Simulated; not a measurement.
# Cost against accuracy in the optics of Mg2Ge

How far do the settings move the optical read-outs of Mg2Ge? The cell comes from an older database entry, whose edges can differ from later determinations, mostly by under a per cent.

Main program and level: unnamed code; DFT, PBE, plane-wave PAW, default files, scalar-relativistic, independent-particle optical response without local fields.

The database entry behind the starting cell differs from later determinations by our own check (0.1 to 0.3 % short, probably kX units), so it need not match the best structure at ambient conditions.

## (1) Starting point

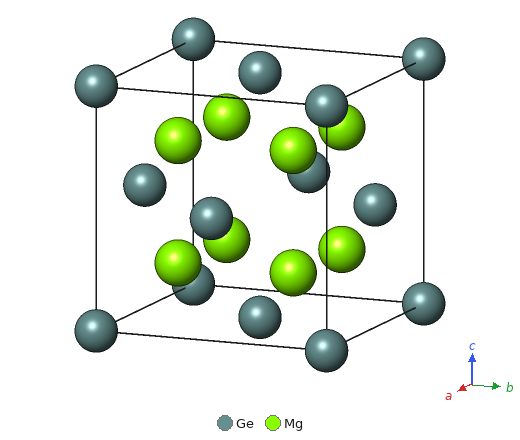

The cell as given, slightly off an axis (germanium teal, magnesium green). This picture shows the conventional cell, with its axes. Some periodic images of atoms are drawn too.

## (2) Spectrum

With the density converged, the vertical transitions are summed over the zone.

The input, input.yaml:

```yaml
crystal:
  lattice:
    - [0.0, 3.189, 3.189]
    - [3.189, 0.0, 3.189]
    - [3.189, 3.189, 0.0]
  atoms:
    - { symbol: Ge, position: [0.0, 0.0, 0.0] }
    - { symbol: Mg, position: [0.75, 0.75, 0.75] }
    - { symbol: Mg, position: [0.25, 0.25, 0.25] }
kpoints:
  mp_grid: { grid: [8, 8, 8] }
scf:
  occupations: { method: fermi_dirac, width: 0.1 }
hamiltonian:
  xc: pbe
  pseudopotentials: { kind: paw }
output:
  optics:
    e_range: [0, 25]
    de: 0.05
    sigma: 0.2
    drude_damping: 0.1
    nscf_kmesh: { grid: [11, 11, 11] }
    bands: auto
```

Run with:

```bash
$ dft run input.yaml --threads 2 --pin off --max-ram 5120MiB --backend cpu --events-out ev --progress --plain --runs-dir out
```

Numbers of over 12 decimals in the logs are rounded to 6 here.

Log:

```text
[...]
Crystal: 3 atoms, lattice volume = 64.862 Å³
Basis set: ecut = 420 eV, 1243 PW (Γ)
Bands: 21, of which v1, the nominal top of the filled ones, is band 17 counted from 1 (16 counted from 0)
[...]
Space group: Fm-3m (ITA 225), of the structure as read, at distance tolerance 4.0e-5 Å
k-points: 29 of 512
[...]
preconditioner: auto → none  [insulator: Δε(μ)=0.325 eV  Ē_g=7.380 eV  σ=0.100 eV  W_gap=0.53  n_scr=14 (ndim 8)  ℏωp=13.0 eV  f_vac=0.038  D(μ)=0.20/eV (n_scr^D=0)  ε∞_Penn≈4.1]
[...]
SCF 1 converged in 8 iterations: F = -8143.409628 eV  dr2 = 7.35e-13
[...]
SCF converged after 8 iterations
Free energy (F): -8143.409628 eV
[...]
Fermi energy:    7.060914 eV
[...]
(head of the table of spectra)
# eps_inf(xx yy zz) = 17.610288 17.610288 17.610288
# eps_inf_bands = all
# eps_inf_summed_bands(xx yy zz) = 17.586799 17.586799 17.586799
# eps_inf_completed(xx yy zz) = 17.610288 17.610288 17.610288
# k_sum = mesh_cells
# eps2_relative_error = 0.0010
# eps_inf_relative_error = 0.0037
# smearing_carriers = left_out (output.optics.smearing_carriers)
# f_sum_n_eff(xx yy zz) = 15.594752 15.594752 15.594752 of n_electrons = 34.000000
# f_sum_n_eff_momentum_only(xx yy zz) = 9.468270 9.468270 9.468270
# n_bands = 80
# n_bands_set_by = photon_energy
# valid_up_to_ev = 47.496821
# evaluated_top_ev = 129.950000
# all_electron_strengths = true
# band_completion = completed
# lanczos_steps = 5
# wanted_up_to_ev = 35.035173
# change_inside_cells = 0.0001 (estimated)
```

Run time: 20 s. Hardware: 2 threads of Intel Xeon 6975P-C (Granite Rapids), shared host; peak memory 0.94 GiB; 38 s of CPU time.

Numbers from this step:

| Quantity | Value |
| --- | --- |
| electronic dielectric constant ε∞, mean over x, y and z (by symmetry where fewer were run) | 17.61 |
| absorption onset, first axis (α over 10⁴ cm⁻¹, or the direct gap if that lies higher) | 1.213 eV |
| main peak of Im epsilon, first axis | 2.705 eV |
| centre of weight of the strongest loss peak in the window | 12.71 eV |
| photocurrent from vertical transitions in a film 500 nm thick on a perfect mirror (two passes), AM1.5G, no front reflection, all carriers collected | 40.17 mA/cm² |
| least direct gap on the mesh | 1.061 eV |
| bands summed | 80 |
| spectra valid up to | 47.50 eV |
| program's estimate of the k-sum error in Im epsilon | 0.1 % |
| electrons in the f-sum | 15.59 |

The Im ε, any direction has structure finer than the step of the table below, so its rows give means over 2.5 eV, whole bins alone (the curve runs from 0 to 25 eV). Peaks (eV: height): 2.70: 56.5.

Table of Im ε, any direction by photon energy; means over each step:

| photon energy (eV) | Im ε, any direction |
| --- | --- |
| 2.5 | 23.4 |
| 5.0 | 5.75 |
| 7.5 | 0.915 |
| 10.0 | 0.245 |
| 12.5 | 0.143 |
| 15.0 | 0.130 |
| 17.5 | 0.0711 |
| 20.0 | 0.0466 |
| 22.5 | 0.0202 |

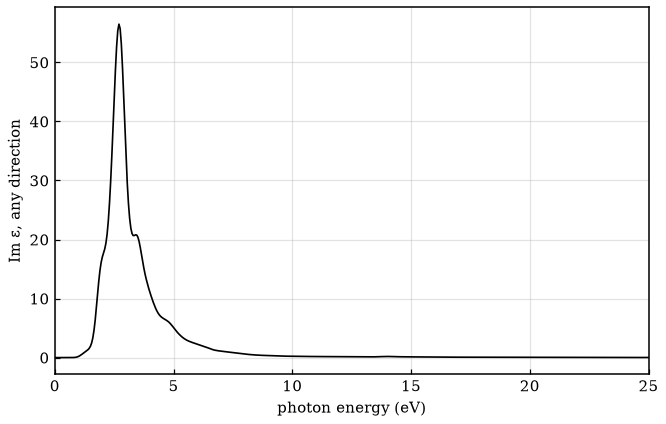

Im ε, any direction against photon energy.

## (3) Volume, -4 %

Deforming the cell changes overlaps and with them gaps and oscillator strengths.

input.yaml, as its differences from that of step 2:

```diff
@@ -2,5 +2,5 @@
   lattice:
-    - [0.0, 3.189, 3.189]
-    - [3.189, 0.0, 3.189]
-    - [3.189, 3.189, 0.0]
+    - [0.0, 3.145900122, 3.145900122]
+    - [3.145900122, 0.0, 3.145900122]
+    - [3.145900122, 3.145900122, 0.0]
   atoms:
```

Log:

```text
[...]
Crystal: 3 atoms, lattice volume = 62.268 Å³
Basis set: ecut = 420 eV, 1243 PW (Γ)
Bands: 21, of which v1, the nominal top of the filled ones, is band 17 counted from 1 (16 counted from 0)
[...]
k-points: 29 of 512
[...]
SCF 1 converged in 8 iterations: F = -8143.374163 eV  dr2 = 2.33e-13
[...]
SCF converged after 8 iterations
Free energy (F): -8143.374163 eV
[...]
Fermi energy:    7.445251 eV
[...]
(head of the table of spectra)
# eps_inf(xx yy zz) = 16.648498 16.648498 16.648498
# eps_inf_bands = all
# eps_inf_summed_bands(xx yy zz) = 16.624406 16.624406 16.624406
# eps_inf_completed(xx yy zz) = 16.648498 16.648498 16.648498
# k_sum = mesh_cells
# eps2_relative_error = 0.0009
# eps_inf_relative_error = 0.0037
# smearing_carriers = left_out (output.optics.smearing_carriers)
# f_sum_n_eff(xx yy zz) = 15.710393 15.710393 15.710393 of n_electrons = 34.000000
# f_sum_n_eff_momentum_only(xx yy zz) = 9.472853 9.472853 9.472853
# n_bands = 79
# n_bands_set_by = photon_energy
# valid_up_to_ev = 48.101219
# evaluated_top_ev = 131.200000
# all_electron_strengths = true
# band_completion = completed
# lanczos_steps = 5
# wanted_up_to_ev = 35.738979
# change_inside_cells = 0.0001 (estimated)
```

Elapsed: 19 s, on 2 threads; peak memory 0.91 GiB; 38 s of CPU time.

This step gave:

```
electronic dielectric constant ε∞, mean over x, y and z (by symmetry where fewer were run)                                                          : 16.65
absorption onset, first axis (α over 10⁴ cm⁻¹, or the direct gap if that lies higher)                                                               : 1.431 eV
main peak of Im epsilon, first axis                                                                                                                 : 2.823 eV
centre of weight of the strongest loss peak in the window                                                                                           : 12.98 eV
photocurrent from vertical transitions in a film 500 nm thick on a perfect mirror (two passes), AM1.5G, no front reflection, all carriers collected : 31.97 mA/cm²
least direct gap on the mesh                                                                                                                        : 1.294 eV
bands summed                                                                                                                                        : 79
spectra valid up to                                                                                                                                 : 48.10 eV
program's estimate of the k-sum error in Im epsilon                                                                                                 : 0.09 %
electrons in the f-sum                                                                                                                              : 15.71
```

The atoms keep their fractional positions in the strained cell; they aren't relaxed.

The Im ε has structure finer than the step of the table below, so its rows give means over 1 eV, whole bins alone (the curve runs from 0 to 25 eV). Peaks (eV: height): base run 2.7: 56.5; volume, -4 % 2.8: 55.1.

The runs together. Table of Im ε by photon energy; means over each step:

| photon energy (eV) | base run | volume, -4 % |
| --- | --- | --- |
| 1 | 0.478 | 0.148 |
| 2 | 17.4 | 12.5 |
| 3 | 36.2 | 38.4 |
| 4 | 12.0 | 13.6 |
| 5 | 5.02 | 5.55 |
| 6 | 2.29 | 2.53 |
| 7 | 1.13 | 1.26 |
| 8 | 0.619 | 0.709 |
| 9 | 0.342 | 0.387 |
| 10 | 0.231 | 0.253 |
| 11 | 0.183 | 0.194 |
| 12 | 0.149 | 0.159 |
| 13 | 0.130 | 0.132 |
| 14 | 0.168 | 0.151 |
| 15 | 0.123 | 0.140 |
| 16 | 0.0916 | 0.101 |
| 17 | 0.0732 | 0.0785 |
| 18 | 0.0666 | 0.0670 |
| 19 | 0.0623 | 0.0656 |
| 20 | 0.0486 | 0.0584 |
| 21 | 0.0295 | 0.0378 |
| 22 | 0.0234 | 0.0264 |
| 23 | 0.0162 | 0.0211 |
| 24 | 0.0154 | 0.0165 |

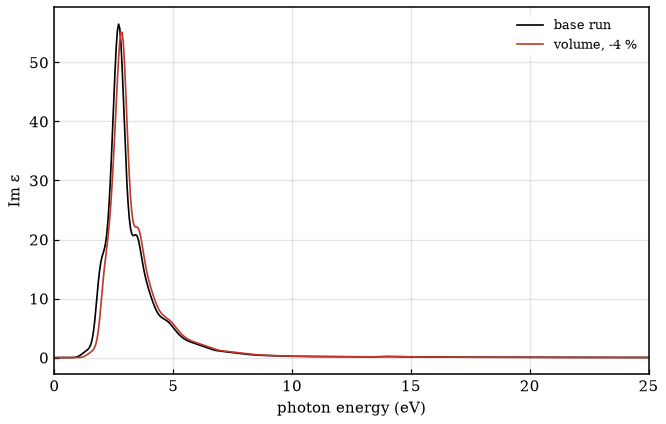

Im ε, plotted against photon energy.

ε∞ goes from 17.6 to 16.6, the least direct gap goes from 1.06 to 1.29 eV, the onset goes from 1.21 to 1.43 eV and the main peak goes from 2.70 to 2.82 eV, at about the same cost.

## (4) Spin-orbit coupling

Spin-orbit coupling splits p, d and f bands, most on heavy atoms, and doubles the states to solve for.

This step: DFT, PBE, plane-wave PAW, default files, with spin-orbit coupling, independent-particle optical response without local fields.

The input, input.yaml:

```yaml
crystal:
  lattice:
    - [0.0, 3.189, 3.189]
    - [3.189, 0.0, 3.189]
    - [3.189, 3.189, 0.0]
  atoms:
    - { symbol: Ge, position: [0.0, 0.0, 0.0] }
    - { symbol: Mg, position: [0.75, 0.75, 0.75] }
    - { symbol: Mg, position: [0.25, 0.25, 0.25] }
kpoints:
  mp_grid: { grid: [8, 8, 8] }
scf:
  occupations: { method: fermi_dirac, width: 0.1 }
hamiltonian:
  xc: pbe
  pseudopotentials: { kind: paw_fr }
magnetization:
  noncollinear: true
  spin_orbit: true
output:
  optics:
    e_range: [0, 15]
    de: 0.05
    sigma: 0.2
    drude_damping: 0.1
    nscf_kmesh: { grid: [11, 11, 11] }
    bands: { spectra_wanted_up_to: 15 }
```

Log:

```text
[...]
Crystal: 3 atoms, lattice volume = 64.862 Å³
Basis set: ecut = 420 eV, 1243 PW (Γ)
Bands: 42, of which v1, the nominal top of the filled ones, is band 34 counted from 1 (33 counted from 0)
[...]
k-points: 29 of 512
[...]
SCF 1 converged in 13 iterations: F = -8143.590924 eV  dr2 = 5.39e-13
[...]
SCF converged after 13 iterations
Magnetization: |M| = 0.0000 μB,  M = (+0.0000, +0.0000, +0.0000) μB
[...]
Free energy (F): -8143.590924 eV
[...]
Fermi energy:    7.067241 eV
[...]
(head of the table of spectra)
# eps_inf(xx yy zz) = 17.617295 17.617295 17.617295
# eps_inf_bands = all
# eps_inf_summed_bands(xx yy zz) = 17.575394 17.575394 17.575394
# eps_inf_completed(xx yy zz) = 17.617295 17.617295 17.617295
# k_sum = mesh_cells
# eps2_relative_error = 0.0010
# eps_inf_relative_error = 0.0037
# smearing_carriers = left_out (output.optics.smearing_carriers)
# f_sum_n_eff(xx yy zz) = 11.209411 11.209411 11.209411 of n_electrons = 34.000000
# f_sum_n_eff_momentum_only(xx yy zz) = 8.610729 8.610729 8.610729
# n_bands = 90
# n_bands_set_by = photon_energy
# valid_up_to_ev = 24.798490
# evaluated_top_ev = 106.750000
# all_electron_strengths = true
# band_completion = completed
# lanczos_steps = 7
# wanted_up_to_ev = 15.000000
# change_inside_cells = 0.0002 (estimated)
```

Elapsed: 1.9 min, on 2 threads; peak memory 1.8 GiB; 3.1 min of CPU time.

This step gave:

| Item | Value |
| --- | --- |
| electronic dielectric constant ε∞, mean over x, y and z (by symmetry where fewer were run) | 17.62 |
| absorption onset, first axis (α over 10⁴ cm⁻¹, or the direct gap if that lies higher) | 1.209 eV |
| main peak of Im epsilon, first axis | 2.702 eV |
| photocurrent from vertical transitions in a film 500 nm thick on a perfect mirror (two passes), AM1.5G, no front reflection, all carriers collected | 41.29 mA/cm² |
| least direct gap on the mesh | 0.9985 eV |
| bands summed | 90 |
| spectra valid up to | 24.80 eV |
| program's estimate of the k-sum error in Im epsilon | 0.1 % |
| electrons in the f-sum | 11.21 |

The gap is nearly closed at this step, so fixed occupations are doubtful.

The runs together. Table of Im ε by photon energy; read off at these points:

| photon energy (eV) | base run | spin-orbit coupling |
| --- | --- | --- |
| 0.0 | 0 | 0 |
| 1.0 | 0.207 | 0.257 |
| 2.0 | 17.0 | 16.8 |
| 2.7 | 56.5 | 56.5 |
| 3.0 | 33.8 | 33.7 |
| 4.0 | 11.1 | 11.2 |
| 5.0 | 5.09 | 5.09 |
| 6.0 | 2.29 | 2.28 |
| 7.0 | 1.09 | 1.10 |
| 8.0 | 0.608 | 0.609 |
| 9.0 | 0.342 | 0.342 |
| 10.0 | 0.228 | 0.229 |
| 11.0 | 0.180 | 0.181 |
| 12.0 | 0.150 | 0.150 |
| 13.0 | 0.129 | 0.129 |
| 14.0 | 0.193 | 0.193 |
| 15.0 | 0.124 | 0.124 |
| 16.0 | 0.0910 | - |
| 17.0 | 0.0715 | - |
| 18.0 | 0.0645 | - |
| 19.0 | 0.0581 | - |
| 20.0 | 0.0470 | - |
| 21.0 | 0.0279 | - |
| 22.0 | 0.0233 | - |
| 23.0 | 0.0154 | - |
| 24.0 | 0.0155 | - |
| 25.0 | 0.0243 | - |

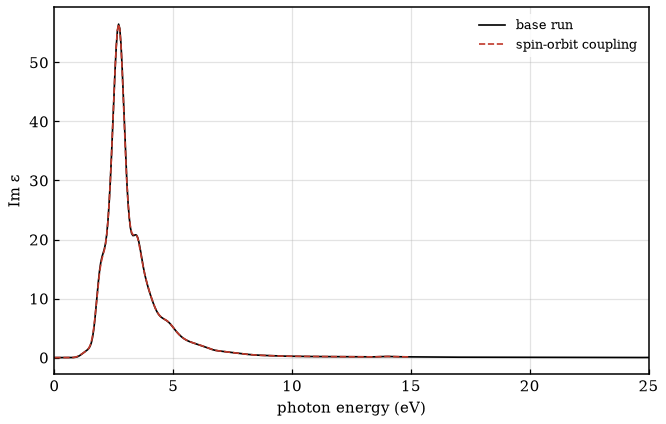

Im ε against photon energy.

ε∞ stays at 17.6, the least direct gap goes from 1.06 to 0.999 eV, the onset stays at 1.21 eV and the main peak stays at 2.70 eV, at 5.8 times the base run's time.

## (5) Settings drawn wide

A setting or two is moved away from the usual value to see whether the spectrum cares.

This step: DFT, PBE, plane-wave PAW, default files, scalar-relativistic, independent-particle optical response without local fields.

input.yaml, the sections that differ from step 4:

```yaml
scf:
  occupations: { method: fermi_dirac, width: 0.1 }
  initial_density: { chi_scale: 0.1 }
hamiltonian:
  xc: pbe
  pseudopotentials: { kind: paw }
output:
  optics:
    e_range: [0, 25]
    de: 0.05
    sigma: 0.2
    drude_damping: 0.1
    nscf_kmesh: { grid: [11, 11, 11] }
    bands: auto
# crystal, kpoints: as in step 4
# magnetization: removed
```

Log:

```text
[...]
Crystal: 3 atoms, lattice volume = 64.862 Å³
Basis set: ecut = 420 eV, 1243 PW (Γ)
Bands: 21, of which v1, the nominal top of the filled ones, is band 17 counted from 1 (16 counted from 0)
[...]
k-points: 29 of 512
[...]
SCF 1 converged in 9 iterations: F = -8143.409628 eV  dr2 = 1.26e-12
[...]
SCF converged after 9 iterations
Free energy (F): -8143.409628 eV
[...]
Fermi energy:    7.060914 eV
[...]
(head of the table of spectra)
# eps_inf(xx yy zz) = 17.610285 17.610285 17.610285
# eps_inf_bands = all
# eps_inf_summed_bands(xx yy zz) = 17.586796 17.586796 17.586796
# eps_inf_completed(xx yy zz) = 17.610285 17.610285 17.610285
# k_sum = mesh_cells
# eps2_relative_error = 0.0010
# eps_inf_relative_error = 0.0037
# smearing_carriers = left_out (output.optics.smearing_carriers)
# f_sum_n_eff(xx yy zz) = 15.594752 15.594752 15.594752 of n_electrons = 34.000000
# f_sum_n_eff_momentum_only(xx yy zz) = 9.468270 9.468270 9.468270
# n_bands = 80
# n_bands_set_by = photon_energy
# valid_up_to_ev = 47.496821
# evaluated_top_ev = 129.950000
# all_electron_strengths = true
# band_completion = completed
# lanczos_steps = 5
# wanted_up_to_ev = 35.035173
# change_inside_cells = 0.0001 (estimated)
```

The job ended after 19 s (2 threads; peak memory 0.92 GiB; 37 s of CPU time).

Read-outs, printed or worked out from the files:

- electronic dielectric constant ε∞, mean over x, y and z (by symmetry where fewer were run): 17.61
- absorption onset, first axis (α over 10⁴ cm⁻¹, or the direct gap if that lies higher): 1.213 eV
- main peak of Im epsilon, first axis: 2.705 eV
- centre of weight of the strongest loss peak in the window: 12.71 eV
- photocurrent from vertical transitions in a film 500 nm thick on a perfect mirror (two passes), AM1.5G, no front reflection, all carriers collected: 40.17 mA/cm²
- least direct gap on the mesh: 1.061 eV
- bands summed: 80
- spectra valid up to: 47.50 eV
- electrons in the f-sum: 15.59

The Im ε has structure finer than the step of the table below, so its rows give means over 2 eV, whole bins alone (the curve runs from 0 to 25 eV). Peaks (eV: height): base run 2.7: 56.5; settings drawn wide 2.7: 56.5.

The runs together. Table of Im ε by photon energy; means over each step:

| photon energy (eV) | base run | settings drawn wide |
| --- | --- | --- |
| 2 | 21.2 | 21.2 |
| 4 | 13.3 | 13.3 |
| 6 | 2.45 | 2.45 |
| 8 | 0.648 | 0.648 |
| 10 | 0.239 | 0.239 |
| 12 | 0.152 | 0.152 |
| 14 | 0.149 | 0.149 |
| 16 | 0.0936 | 0.0936 |
| 18 | 0.0670 | 0.0670 |
| 20 | 0.0471 | 0.0471 |
| 22 | 0.0230 | 0.0230 |
| 24 | 0.0161 | 0.0161 |

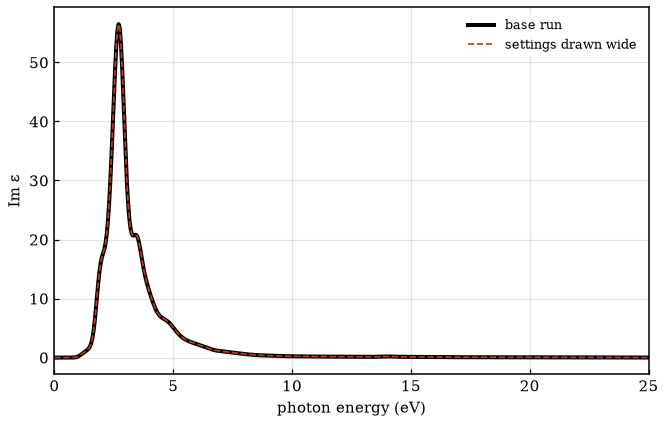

Im ε, plotted against photon energy.

ε∞ stays at 17.6, the least direct gap stays at 1.06 eV, the onset stays at 1.21 eV and the main peak stays at 2.70 eV, at about the same cost.

[end of part 1 of 2]

[Logs are printed without paths, hosts, clocks, repeated set-up lines and the standing remarks that a program may print on its own settings, such as how far it seeks lower states.]

[Hosts, paths, dates, database ids (printed as entryN), source tags and the programs' standing remarks are cut or masked in the printed files.]
